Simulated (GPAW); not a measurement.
Consider Li2S (P6_3/mmc).

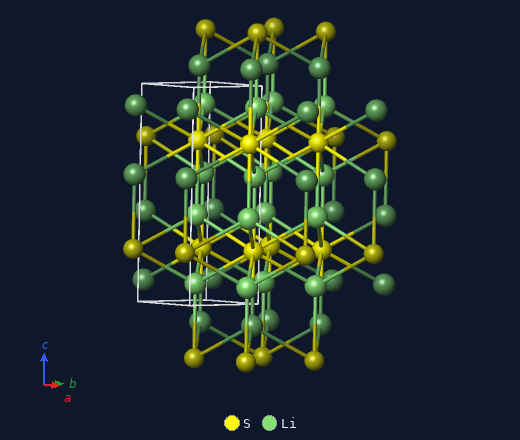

The structure (sulfur yellow, lithium green). 2×2×1 cells are drawn. Some periodic images of atoms are drawn too.

```
S Li
1.0
     3.92931    0.00000    0.00000
    -1.96466    3.40288    0.00000
     0.00000    0.00000    7.10714
S Li
2 4
Direct
  0.66667 0.33333 0.75000
  0.33333 0.66667 0.25000
  0.33333 0.66667 0.59213
  0.33333 0.66667 0.90787
  0.66667 0.33333 0.40787
  0.66667 0.33333 0.09212
```

Absorber: atom 3, with 1 Li at 2.24 Å, 1 S at 2.43 Å, 3 S at 2.53 Å and 3 Li at 2.62 Å (8-fold, site symmetry 3m). Method: GPAW, LDA, full core hole (charged cell), 18-atom cell with 6.8 Å between holes, 3×3×3 k points, dipole transitions, Gaussian full width 0.9 eV up to 4 eV, rising linearly to 3.5 eV at 25 eV.

Q: Predict the near-edge structure at the Li K edge.

Main maxima up to 24 eV above the zero (height): 1.0 eV (3.11), 3.0 eV (1.74), 7.0 eV (0.97) and 9.4 eV (1.03). A K edge sees empty p states on the absorber. The total-energy difference plus the lowest empty eigenvalue puts the zero at 58.76 eV. One term is added: -3.34 eV, since the hole is spin-paired here and a spin-polarised one costs that much less in the free atom (computed apart). The photon energy is then 55.42 eV. The tabulated edge of the element is 54.7 eV. The functional and the charged cell's background leave an error in such absolute values: in the free atom LDA prices this hole 1.0 eV below PBE (computed apart), and PBE is itself good to a few eV.

The Li K spectrum (energy from the lowest empty level; intensity scaled to a mean of 1 over the first 20 eV; polarised curves are means over the symmetry-equivalent atoms):

```
E (eV)  isotropic  ε ⊥ c  ε ∥ c
  -2.0       0.00   0.00   0.00
  -0.5       0.04   0.05   0.02
   1.0       3.11   3.44   2.47
   2.5       1.71   1.70   1.71
   4.0       0.99   1.07   0.85
   5.5       0.65   0.71   0.54
   7.0       0.97   0.97   0.97
   8.5       0.95   1.02   0.82
  10.0       0.99   1.00   0.96
  11.5       0.84   0.79   0.96
  13.0       0.76   0.72   0.84
  14.5       0.73   0.79   0.62
  16.0       0.66   0.70   0.57
  17.5       0.66   0.62   0.76
  19.0       0.60   0.45   0.91
  20.5       0.49   0.42   0.63
  22.0       0.41   0.44   0.36
  23.5       0.38   0.42   0.32
  25.0       0.38   0.40   0.34
  26.5       0.33   0.35   0.30
  28.0       0.29   0.30   0.26
  29.5       0.29   0.31   0.26
```

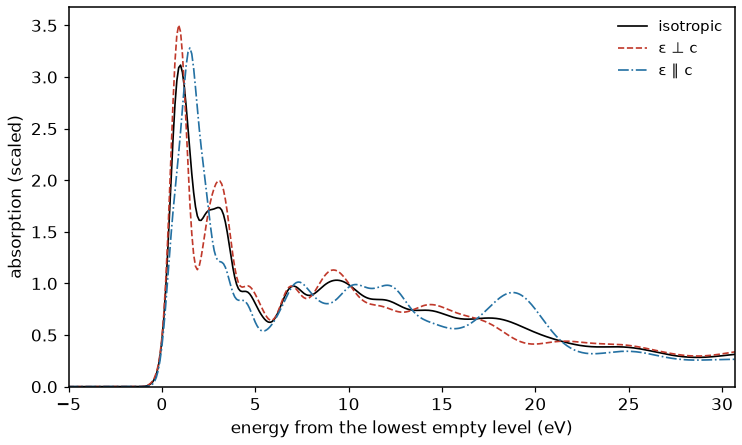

The Li K edge.

The mesh is coarse (0.36 Å⁻¹ between points), so small maxima may be mesh ripples. The structure is a computed Materials Project entry and may be a hypothetical form.

Wall times of the underlying runs (GPAW, LDA, Li2S, cutoff 500 eV), all on 4 MPI ranks of Intel Xeon Platinum 8488C (Sapphire Rapids), shared host:

| run | atoms | k-mesh | spectrum's k-mesh | empty bands | core hole | wall time |
| --- | --- | --- | --- | --- | --- | --- |
| SCF | 6 | 7×7×4 | – | – | – | 13 s |
| core-level spectrum | 18 | 3×3×2 | 3×3×3 | 172 | FCH | 1.9 min |

[Banner, clock and machine lines of the logs are left out without a mark of their own.]

[Logs are printed without paths, hosts, clocks, repeated set-up lines and the standing remarks that a program may print on its own settings, such as how far it seeks lower states.]

[Hosts, paths, dates, database ids (printed as entryN), source tags and the programs' standing remarks are cut or masked in the printed files.]

[Lists of maxima count a maximum above −3 eV only where it reaches 4 % of the highest in the window and stands out from its surroundings by 2 % of it (1.5 % where it reaches 55 %); shoulders and weaker maxima are passed over, and of the rest the first, up to two pre-edge ones and the few strongest are named.]
